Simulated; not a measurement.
# BP (F-43m): H_i (antibonding, by P), q = 0, part 2 of 2

How does the lattice of BP (F-43m) respond to H_i (antibonding, by P) at charge 0, and which states lie at the filling edge? The model is a cell of 54 host atoms with 1 H put in.

Plane-wave PAW DFT, r2SCAN; relaxation and single points of a defect supercell.

So far: Set-up; Geometry, r2SCAN.

## (2) Geometry, r2SCAN (continued)

Level of this step: plane-wave PAW DFT, r2SCAN; relaxation of all atoms of a defect supercell; PAW set soft_1.

Step by step:

```csv
step,energy less that of the first step (eV),largest force component (eV/Å)
1,0.0000,1.6132
2,-1.2936,0.7670
3,-1.6888,0.2131
4,-1.7098,0.0259
5,-1.7098,0.0263
6,-1.7099,0.0159
7,-1.7100,0.0069
```

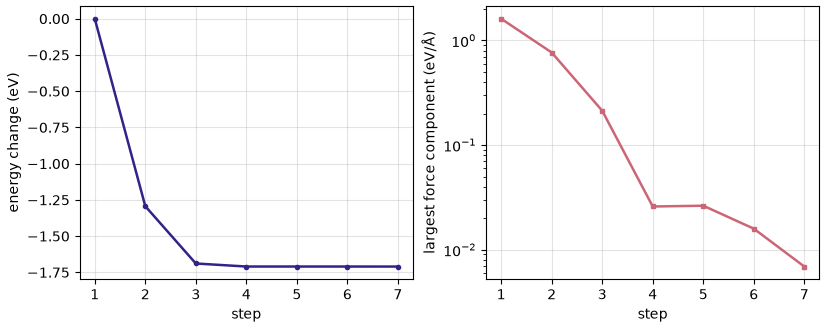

Energy and largest force along the relaxation.

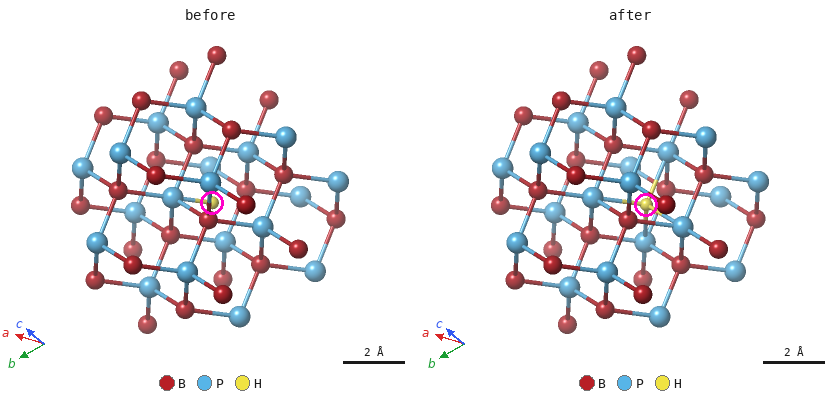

Before and after: the atoms that start within 5 Å of the centre. H55, which moves most, is ringed if it is among them.

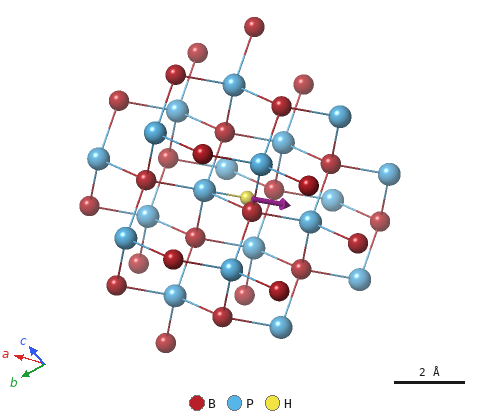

Displacements in the relaxation from the typed sites near the centre, exaggerated, the mean shift taken out; the longest in the cell stands for 0.50 Å.

The atoms that moved most (Å, from the sites as typed, ahead of the random displacement, the mean shift of all atoms taken out):

```csv
atom,dx,dy,dz,length
H55,-0.287,-0.287,-0.287,0.497
B33,0.005,0.005,0.025,0.026
B29,0.005,0.025,0.005,0.026
B17,0.025,0.005,0.005,0.026
B35,0.010,0.010,0.010,0.018
B11,0.006,0.006,-0.011,0.014
B27,-0.011,0.006,0.006,0.014
B15,0.006,-0.011,0.006,0.014
```

The largest force component ends at 0.0069 eV/Å, within the tolerance of 0.02 eV/Å. The energy fell by 1.71 eV, counted from the randomly displaced start.

Neighbours of H55 at the end:

```csv
atom,distance (Å)
P10,1.937
P46,1.975
P8,1.975
P4,1.976
B17,2.272
B33,2.272
B29,2.272
B15,2.300
B11,2.300
B27,2.300
```

## (3) Levels and charges at this geometry

This run also reports how far each state near the gap is spread, and the spin density at the nuclei.

Input file q0_M1.point/input.yaml:

```yaml
crystal:
  checkpoint: "../q0_M1.relax.run"
  host: checkpoint
basis:
  ecutwfc: 500
  xc_grid: 2
hamiltonian:
  xc: r2scan
  pseudopotentials: { kind: paw, paw: { folder: soft_1 } }
kpoints:
  mp_grid: { grid: [2, 2, 2], shift: [0.5, 0.5, 0.5] }
magnetization:
  spin_polarized: true
  initial_magnetization: 1
  spin_locking: { lock_magnetization: hard }
scf:
  occupations: { method: fixed }
  max_iter: 60
output:
  forces: true
  eigenvalues: true
  charged_corrections:
    epsilon: 9.31
    static_epsilon: 9.42
    defect_position: [0.189277, 0.522611, 0.522611]
  eigenstates: { localisation: true }
  populations: true
  efg: {}
checkpoint:
  read: "../q0_M1.relax.run"
  write: "../q0_M1.point.run"
  compress: false
  write_wavefunctions: false
  write_every: 100000
```

On the command line:

```console
$ dft run input.yaml --threads 4 --pin off --max-ram 7536MiB --backend cpu --events-out ev --progress --plain --runs-dir out
```

Numbers of over 12 decimals in the logs are rounded to 6 here.

What it wrote:

```text
[...]
Warning: at least one further symmetry operation maps every atom of the structure, as the run holds it, onto an atom to within 2.36e-5 (fractional), and is not used: no operation is sought that the atoms, as the run holds them, miss by more than 2.00e-5, [...]
[...]
crystal.checkpoint: the structure is that of <dir>, a `relax` run, at its step 7: its result, under r2scan at a charge of 0 e; 55 atoms read, 0 with a starting moment; crystal.structure_sha256 for this input is
[...]
Crystal: 55 atoms, lattice volume = 630.129 Å³
Basis set: ecut = 500 eV, 16049 PW (Γ), exchange–correlation on 144×144×144 points (8 copies of the dense FFT grid, shifted against one another)
Bands: 164, of which v1, the nominal top of the filled ones, is band 109 counted from 1 (108 counted from 0)
Symmetry: 1 space group operations
[...]
k-points: 4 of 8 (time reversal used)
[...]
Stability of the state it starts from, as read at its close in the collinear treatment: not read, because the mixer in use, unlike msr1, does not test its closes by its own steps (another_mixer); its run was given moments
Starting moments: Σ|m| = 1 μB on 55 of 55 sites; this step starts from the density that it was given
[...]
SCF iter   1: F=—  HF=-24763.563380 eV  |F-HF|=—  |Δ(HF+E_count)|=         —  Δρ=6.82e-7 (↑6.54e-7 ↓6.82e-7)  dr2=6.06e-9  dr2_τ=5.51e-11  dr2_m=7.38e-12  M=1.000 μB ∫|m|=1.172 μB  β_m=1.20  ethr=8.82e-12  ⟨swp⟩=3.9  Hψ=3086  notcnv=0
[...]
SCF iter   2: F=-24763.563380 eV  HF=-24763.563380 eV  |F-HF|=4.49e-9  |Δ(HF+E_count)|=   3.98e-9  Δρ=5.06e-7 (↑4.99e-7 ↓5.06e-7)  dr2=3.34e-9  dr2_τ=3.11e-11  dr2_m=8.30e-13  M=1.000 μB ∫|m|=1.172 μB  ethr=2.79e-12  ⟨swp⟩=2.0  Hψ=2210  notcnv=0
SCF 1 converged in 2 iterations: F = -24763.563380 eV  dr2 = 3.34e-9
[...]
this state was not tested for a lower state beside it, because the mixer in use, unlike msr1, does not test its closes by its own steps (another_mixer; see scf.mixing.algorithm and scf.lower_state_search)
SCF converged after 2 iterations
Magnetization: 1.0000 μB (109.0000 up, 108.0000 down)
Absolute magnetization: 1.1747 μB (∫|ρ↑−ρ↓|, with the PAW one-centre terms)
[...]
Per-site moments (μB) at R_I (Å): [(0.00125565, 0.809403), (0.00171539, 0.808014), (0.00235169, 0.810387), [... 52 left out ...]
Free energy (F): -24763.563380 eV
[...]
Internal energy: -24763.563380 eV  (E = F + TS)
E sigma→0 (E₀):  -24763.563380 eV
Fermi energy:    9.027395 (↑ 9.004705, ↓ 9.027395) eV
[...]
--- Forces (eV/Å), atoms counted from 1 ---
  atom   1  B     -0.00057121    -0.00165161    -0.00207253
  atom   2  P      0.00068112     0.00257912     0.00252549
  [... 1 atom left out ...]
  atom   4  P     -0.00056689     0.00519233    -0.00247690
  [... 3 atoms left out ...]
  atom   8  P     -0.00113889     0.00102934     0.00476481
  [... 1 atom left out ...]
  atom  10  P     -0.00703701    -0.00631848    -0.00655204
  [... 4 atoms left out ...]
  atom  15  B     -0.00259774    -0.00347240    -0.00317681
  [... 1 atom left out ...]
  atom  17  B      0.00662266    -0.00137262    -0.00230352
  [... 9 atoms left out ...]
  atom  27  B     -0.00161231    -0.00184487    -0.00054105
  [... 1 atom left out ...]
  atom  29  B     -0.00286768     0.00579934    -0.00053206
  [... 3 atoms left out ...]
  atom  33  B     -0.00302074    -0.00162166     0.00570299
  [... 12 atoms left out ...]
  atom  46  P      0.00485560    -0.00133332    -0.00149839
  [... 8 atoms left out ...]
  atom  55  H     -0.00205051    -0.00169347    -0.00203147
  max |Σ_I F_I| component: 1.05e-2 eV/Å
--- PAW observables at the nuclei: V_zz in 10²¹ V/m², potentials from the cell's mean, atoms counted from 1 ---
  [... 6 lines on atoms farther from the defect left out ...]
  atom   4  P  V_zz =    +0.532225   η = 0.4468   by run symmetry: allowed
            electrostatic potential = -1495.073717 V   contact ρ = 16084.534005 e/Å³   contact ρ_s (e/Å³): all electrons +0.420478, valence +0.427366
  [... 6 lines on atoms farther from the defect left out ...]
  atom   8  P  V_zz =    +0.531309   η = 0.4491   by run symmetry: allowed
[...]
atom  10  P  V_zz =    +0.900027   η = 0.0004   by run symmetry: allowed
[...]
atom  15  B  V_zz =    -0.092970   η = 0.1939   by run symmetry: allowed
[...]
atom  17  B  V_zz =    -0.140839   η = 0.3251   by run symmetry: allowed
[...]
atom  27  B  V_zz =    -0.092910   η = 0.1876   by run symmetry: allowed
[...]
atom  29  B  V_zz =    -0.140752   η = 0.3250   by run symmetry: allowed
[...]
atom  33  B  V_zz =    -0.140943   η = 0.3266   by run symmetry: allowed
[...]
atom  46  P  V_zz =    +0.533413   η = 0.4461   by run symmetry: allowed
[...]
atom  55  H  V_zz =    +0.032770   η = 0.0111   by run symmetry: allowed
[...]
--- Band table (eV; the first three rows and the last of 8) ---
[...]
[... further k-points left out ...]
--- Löwdin populations: 55 sites ---
  site symbol       q [e]    m [muB]
     0      B      3.6357     0.0030
     1      P      4.2964     0.0022
  [... 1 atom left out ...]
     3      P      4.3113    -0.0151
  [... 3 atoms left out ...]
     7      P      4.3112    -0.0151
  [... 1 atom left out ...]
     9      P      4.3117    -0.0186
  [... 4 atoms left out ...]
    14      B      3.6287     0.0284
  [... 1 atom left out ...]
    16      B      3.6276     0.0336
  [... 9 atoms left out ...]
    26      B      3.6287     0.0284
  [... 1 atom left out ...]
    28      B      3.6276     0.0336
  [... 3 atoms left out ...]
    32      B      3.6276     0.0336
  [... 12 atoms left out ...]
    45      P      4.3112    -0.0151
  [... 8 atoms left out ...]
    54      H      0.9657     0.5123
  spilling = 0.008322 (of n_electrons = 217.000000)
```

Wall time 43 s (4 threads of Arm Neoverse V2, shared host); peak memory 3 GiB.

States next to the filling edge at the first k-point, on the run's own zero (eigenstates.tsv). The participation number counts the atoms that a state is spread over, of 55; bands count from 0.

```csv
spin,band,energy (eV),occupation,participation,largest share on,share
down,102,7.698,1.00,47.0,B21,0.03
down,103,8.064,1.00,54.3,B31,0.02
down,104,8.064,1.00,54.2,B23,0.02
down,105,8.250,1.00,54.2,B35,0.02
down,106,9.027,1.00,54.0,B31,0.02
down,107,9.027,1.00,54.0,B23,0.02
down,108,9.614,0.00,9.7,H55,0.29
down,109,11.067,0.00,54.2,P38,0.02
down,110,11.067,0.00,54.2,P38,0.02
down,111,11.218,0.00,51.2,P38,0.03
down,112,11.416,0.00,51.5,P14,0.03
up,103,8.044,1.00,54.3,B31,0.02
up,104,8.044,1.00,54.3,B23,0.02
up,105,8.195,1.00,44.6,H55,0.06
up,106,8.354,1.00,15.2,H55,0.22
up,107,9.005,1.00,53.9,B31,0.02
up,108,9.005,1.00,53.9,B23,0.02
up,109,11.052,0.00,54.2,P38,0.02
up,110,11.052,0.00,54.2,P38,0.02
up,111,11.184,0.00,51.5,P38,0.03
up,112,11.399,0.00,51.5,P14,0.03
up,113,11.399,0.00,51.5,P6,0.03
```

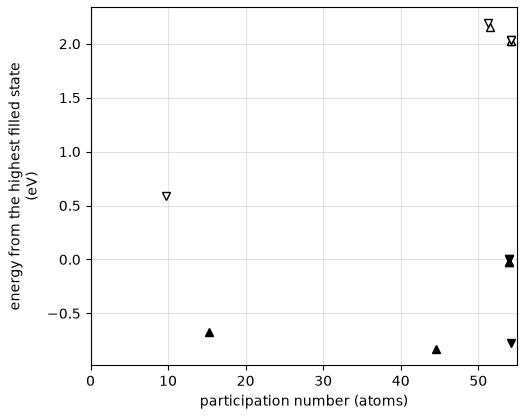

States next to the filling edge at the first k-point: energy against spread. Filled marks are occupied, open marks empty; triangles up and down are the spins.

Under r2SCAN at the first k-point of a 2×2×2 shifted mesh, the highest filled state is spin down, spread over 54 of 55 atoms, and the lowest empty one, 0.59 eV above it, is spin down, spread over 10 of 55 atoms.

Valence electrons by atom (Löwdin), nearest atoms first, with the excess over far atoms of the same element, which can also hold differences between inequivalent host sites (the log counts sites from 0):

```csv
atom,distance from the centre (Å),electrons,excess
H55,0.49,0.966,-
P10,1.44,4.312,0.013
B33,2.03,3.628,-0.008
B17,2.03,3.628,-0.008
B29,2.04,3.628,-0.008
P8,2.19,4.311,0.013
P46,2.19,4.311,0.013
P4,2.20,4.311,0.013
```

The largest moments in the atoms' spheres: H55 0.39, B35 0.03, B53 0.03, B31 0.03, B23 0.03, B17 0.02 μB.

Contact couplings A = (2/3) μ0 ge μB gN μN ρs / (2S h), for each element's most abundant magnetic isotope:

```csv
atom,isotope,distance from the centre (Å),contact spin density (e/Å³),A (MHz)
H55,1H,0.49,1.50,993.9
P46,31P,2.19,0.421,113.0
P8,31P,2.19,0.421,113.0
P4,31P,2.20,0.420,112.8
P10,31P,1.44,0.371,99.6
B35,11B,3.42,0.188,40.0
B53,11B,4.14,0.179,38.1
B23,11B,4.14,0.179,38.1
B31,11B,4.14,0.179,38.1
B17,11B,2.03,0.151,32.1
```

## (4) A faulty input

The same state is set up once more, with less care.

Input file q0_M1.try0/input.yaml:

```yaml
crystal:
  lattice:
    - [0.0, 6.80455623, 6.80455623]
    - [6.80455623, 0.0, 6.80455623]
    - [6.80455623, 6.80455623, 0.0]
  atoms:
    - { symbol: B, position: [0.00083293, 2.187e-05, 0.00086316] }
    - { symbol: P, position: [0.25083868, 0.24978286, 0.2506249] }
[... 1 atom line left out ...]
    - { symbol: P, position: [0.25085549, 0.24976744, 0.58426975] }
[... 3 atom lines left out ...]
    - { symbol: P, position: [0.25084906, 0.58344495, 0.25059107] }
[... 1 atom line left out ...]
    - { symbol: P, position: [0.25076006, 0.58335182, 0.58418938] }
    - { symbol: B, position: [-0.00043621, 0.33215577, 0.66882867] }
[... 3 atom lines left out ...]
    - { symbol: B, position: [-0.00042671, 0.66798581, 0.33299573] }
[... 1 atom line left out ...]
    - { symbol: B, position: [-0.00066406, 0.66810989, 0.66894487] }
[... 9 atom lines left out ...]
    - { symbol: B, position: [0.33539866, 0.33215333, 0.33299166] }
[... 1 atom line left out ...]
    - { symbol: B, position: [0.33551951, 0.33192187, 0.6689522] }
[... 3 atom lines left out ...]
    - { symbol: B, position: [0.33552281, 0.66811048, 0.33276113] }
[... 1 atom line left out ...]
    - { symbol: B, position: [0.33448214, 0.66706924, 0.66791346] }
[... 10 atom lines left out ...]
    - { symbol: P, position: [0.91717477, 0.58343845, 0.58427941] }
[... 8 atom lines left out ...]
    - { symbol: H, position: [0.16855057, 0.5011939, 0.50199243] }
  host:
    repeats: [3, 3, 3]
    atoms:
      - { symbol: B, position: [0.0, 0.0, 0.0] }
      - { symbol: P, position: [0.75, 0.75, 0.75] }
basis:
  ecutwfc: 500
  xc_grid: 2
hamiltonian:
  xc: r2scan
  pseudopotentials: { kind: paw, paw: { folder: soft_1 } }
kpoints:
  mp_grid: { grid: [2, 2, 2], shift: [0.5, 0.5, 0.5] }
magnetization:
  spin_polarized: true
  initial_magnetization: 1
  spin_locking: { lock_magnetization: hard }
scf:
  occupations: { method: fermi_dirac, width: 1.0 }
  max_iter: 100
output:
  forces: true
  eigenvalues: true
  charged_corrections:
    epsilon: 9.31
    static_epsilon: 9.42
    defect_position: [0.189277, 0.522611, 0.522611]
```

What it wrote:

```text
[...]
band count auto-derived: 235 (N_el = 217.0; filled up to band 109; 164 by the electrons, moments and atoms)
[...]
Crystal: 55 atoms, lattice volume = 630.129 Å³
Basis set: ecut = 500 eV, 16049 PW (Γ), exchange–correlation on 144×144×144 points (8 copies of the dense FFT grid, shifted against one another)
Bands: 235, of which v1, the nominal top of the filled ones, is band 109 counted from 1 (108 counted from 0)
Symmetry: 1 space group operations
[...]
k-points: 4 of 8 (time reversal used)
[...]
Starting moments: Σ|m| = 1 μB on 55 of 55 sites
[...]
SCF iter   1: F=—  HF=-24781.760922 eV  |F-HF|=—  |Δ(HF+E_count)|=         —  Δρ=4.04e-2 (↑4.04e-2 ↓4.02e-2)  dr2=4.36e1  dr2_τ=1.34e0  dr2_m=3.39e-4  M=1.000 μB ∫|m|=1.000 μB  β_m=1.20  ethr=3.10e-3  ⟨swp⟩=12.4  Hψ=12872  notcnv=0
[...]
spin=Collinear: Kerker preconditioning applied to the charge; magnetization (m = ρ↑ − ρ↓) channel mixes plain (no charge-response kernel on spin).
SCF iter   2: F=—  HF=-24776.954936 eV  |F-HF|=—  |Δ(HF+E_count)|=    4.81e0  Δρ=2.95e-2 (↑2.95e-2 ↓2.95e-2)  dr2=2.28e1  dr2_τ=4.15e-2  dr2_m=5.37e-5  M=1.000 μB ∫|m|=1.000 μB  β_m=1.20  ethr=3.10e-3  ⟨swp⟩=2.0  Hψ=2827  notcnv=0  κ⁻¹=1.0e0(r=1)
[...]
SCF iter  14: F=-24773.148359 eV  HF=-24773.148359 eV  |F-HF|=1.13e-7  |Δ(HF+E_count)|=   3.69e-8  Δρ=8.05e-7 (↑8.05e-7 ↓7.82e-7)  dr2=1.02e-8  dr2_τ=3.50e-10  dr2_m=9.85e-11  M=1.000 μB ∫|m|=1.000 μB  ethr=1.09e-11  ⟨swp⟩=4.0  Hψ=3732  notcnv=0
SCF 1 converged in 14 iterations: F = -24773.148359 eV  dr2 = 1.02e-8
[...]
SCF converged after 14 iterations
Magnetization: 1.0000 μB (109.0000 up, 108.0000 down)
Absolute magnetization: 1.0000 μB (∫|ρ↑−ρ↓|, with the PAW one-centre terms)
[...]
Per-site moments (μB) at R_I (Å): [(0.00855693, 0.809403), (0.00687448, 0.808014), (0.00851443, 0.810387), [... 52 left out ...]
Free energy (F): -24773.148359 eV
[...]
Internal energy: -24742.601823 eV  (E = F + TS)
E sigma→0 (E₀):  -24757.875091 eV
Entropy (-TS):   -30.546536 eV (-555.392 meV/atom)
Fermi energy:    9.685038 (↑ 9.911240, ↓ 9.685038) eV
[...]
--- Forces (eV/Å), atoms counted from 1 ---
  atom   1  B     -0.00161703    -0.00560971    -0.00590977
  atom   2  P      0.00682324     0.01419996     0.01423644
  [... 1 atom left out ...]
  atom   4  P      0.16458797    -0.14344619     0.16297438
  [... 3 atoms left out ...]
  atom   8  P      0.16414765     0.16589572    -0.14380282
  [... 1 atom left out ...]
  atom  10  P     -0.16184173    -0.16128972    -0.16135065
  [... 4 atoms left out ...]
  atom  15  B     -0.00935140    -0.10723713    -0.00991488
  [... 1 atom left out ...]
  atom  17  B      0.10535063    -0.00300614    -0.00382658
  [... 9 atoms left out ...]
  atom  27  B     -0.10562201    -0.00870601    -0.00764682
  [... 1 atom left out ...]
  atom  29  B     -0.00427750     0.10463824    -0.00230416
  [... 3 atoms left out ...]
  atom  33  B     -0.00442120    -0.00315818     0.10453534
  [... 12 atoms left out ...]
  atom  46  P     -0.14383131     0.16388203     0.16391741
  [... 8 atoms left out ...]
  atom  55  H     -0.01537117    -0.01480729    -0.01530940
  max |Σ_I F_I| component: 8.28e-3 eV/Å
--- Band table (eV; the first three rows and the last of 8) ---
[...]
[... further k-points left out ...]
```

Run time: 2.4 min. Hardware: 4 threads; peak memory 4.3 GiB.

The run finished. A setting was moved off its sound value on purpose, so it serves as a test and not as the result.

The fault put into the input: a smearing of electronvolts.

What was changed: scf.occupations = {"method": "fermi_dirac", "width": 1.0} (was {"method": "fixed"}).

Its energy stands 9.585 eV below that of the sound run, in free energy, which holds the smearing's entropy term.

From the caveats of place-levels on the r2SCAN run of this state at a 2×2×2 shifted mesh, each cut to its opening words:

- charge 0 (1 μB): flagged: stability check not made

## (5) Outcome

* charge: 0
* total moment: 1.00 μB, locked in the input
* energy gained in the first finished relaxation of this state as set up: 1.71 eV, from the start as set up
* largest displacement from the places given at the start: 0.50 Å
* neighbours of H55: P 1.94, P 1.98, P 1.98, P 1.98, B 2.27, B 2.27, B 2.27, B 2.30, B 2.30, B 2.30 Å
* highest filled state at the first k-point: spin down, spread over 54 of 55 atoms
* lowest empty state at the first k-point: 0.59 eV above it, spin down, spread over 10 of 55 atoms
* largest moment in an atom's sphere: 0.39 μB on H55
* largest contact hyperfine coupling: 994 MHz (1H, H55)

In words: At charge 0 the cell relaxes by 1.71 eV from its start (a figure that depends in part on that start) in its first finished relaxation; after the last one (r2SCAN) atoms stand up to 0.50 Å from the places given at the start; at the first k-point the highest filled state is spread over 54 of 55 atoms and the lowest empty one lies 0.59 eV above it. place-levels (r2SCAN) holds charge 0 at 1 μB, and puts (+1/0) at 0.90 eV (no change of the lowest state) and (0/−1) at 0.69 eV (no change of the lowest state) above the valence top, with a gap of 1.41 eV. The energy fell by 1.710 eV from the randomly displaced start; against the sites as typed, H55 ends farthest off, by 0.50 Å, once the mean shift is taken out. What this leaves open: r2SCAN makes the gap too small and tends to spread out bound carriers.

[Logs are printed without paths, hosts, clocks, repeated set-up lines and the standing remarks that a program may print on its own settings, such as how far it seeks lower states.]

[Hosts, paths, dates, database ids (printed as entryN), source tags and the programs' standing remarks are cut or masked in the printed files.]

[A defect's name tells the site on which it was built; relaxed atoms can leave that site.]

[For some hosts the program warned that the k-mesh of the response run may be too coarse for force constants and the static dielectric constant; such warnings are not shown here.]
